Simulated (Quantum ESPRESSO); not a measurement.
# ZrFe₂: moments and energy under compression and expansion

ZrFe₂ in the cubic space group Fd3̄m, with a = 7.087 Å. Three magnetic states were followed over a range of volumes, calculated in Quantum ESPRESSO with the PBEsol functional (a plane-wave cutoff of 544 eV and 8 × 8 × 8 k-points); the cell was scaled and nothing relaxed.

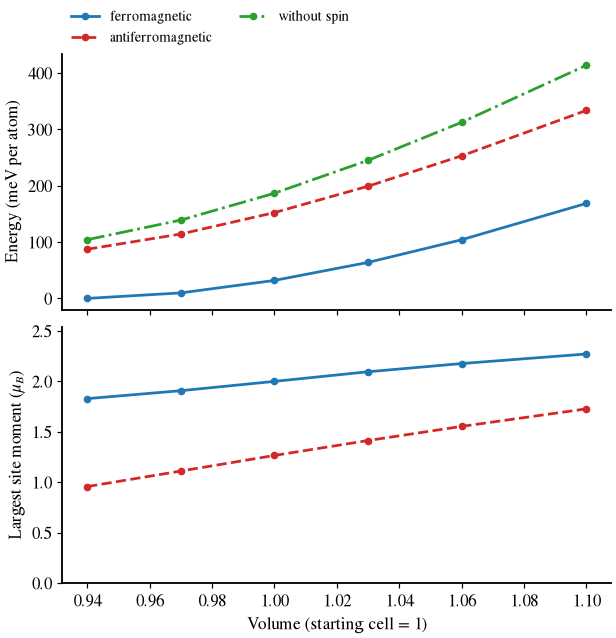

In the antiferromagnetic state 4 of 6 magnetic neighbours at 2.51 Å are antiparallel. Of the states tried, the ferromagnetic one is lowest at every volume. In the ferromagnetic state the largest moment grows from 1.83 to 2.27 μB as the cell expands from 0.94 to 1.10. Whether the real crystal orders in this way isn't compared here.

Wall times in the study that this comes from, which may hold more runs than are used here (Quantum ESPRESSO's pw.x, SCF, ZrFe2, 6 atoms, k-mesh 8×8×8, cutoff 544.2 eV), all on 4 MPI ranks of AMD EPYC 7R32 (Zen 2), shared host:

| level | runs | wall time |
| --- | --- | --- |
| PBEsol, spin-polarised | 12 | 50 s to 4.6 min each |
| PBEsol | 6 | 24 to 32 s each |

[This study's Quantum ESPRESSO runs used version 7.5.]
